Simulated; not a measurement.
# GaP: Seebeck coefficient of electrons by PBE and PBEsol

GaP in the cubic space group F4̄3m; a = 5.451 Å. The same cell, computed in the unnamed code with PBE and PBEsol; rigid bands, constant relaxation time.

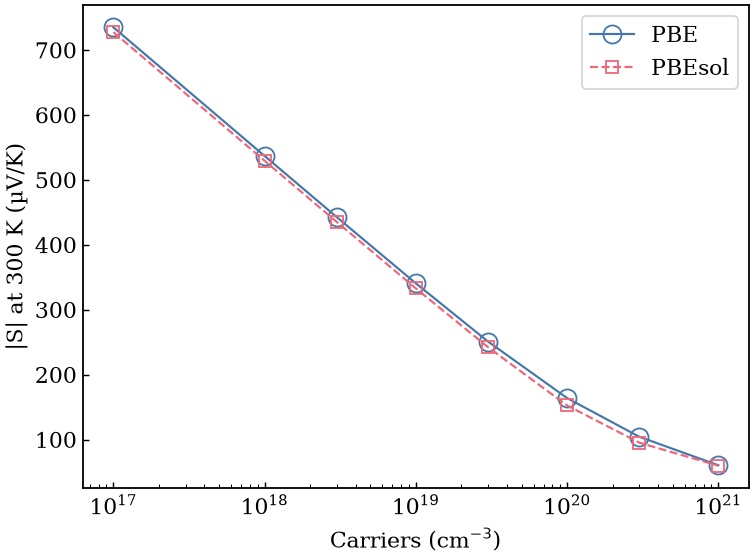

| functional | gap (eV) | |S| at 10²⁰ cm⁻³ (µV/K) |
| --- | --- | --- |
| PBE | 1.59 | 164 |
| PBEsol | 1.46 | 153 |

At 10²⁰ cm⁻³ the functionals agree on |S| of electrons to within 12 µV/K.

Wall times in the study that this comes from, which may hold more runs than are used here (unnamed code, GaP, 2 atoms, k-mesh 8×8×8, cutoff 420 eV), all on 4 threads of Arm Neoverse V1, shared host:

| run | level | dense mesh | runs | wall time |
| --- | --- | --- | --- | --- |
| SCF | PBE | – | 1 | 0.8 s |
| SCF, dense-mesh levels and bands, from a saved state | PBE | 18×18×18 | 1 | 3.2 s |
| SCF and states at listed k-points, from a saved state | PBE | – | 3 | 0.97 to 3.1 s each |
| SCF | PBEsol | – | 1 | 0.86 s |
| SCF, dense-mesh levels and bands, from a saved state | PBEsol | 18×18×18 | 1 | 3.3 s |
| SCF and states at listed k-points, from a saved state | PBEsol | – | 3 | 1 to 3.1 s each |
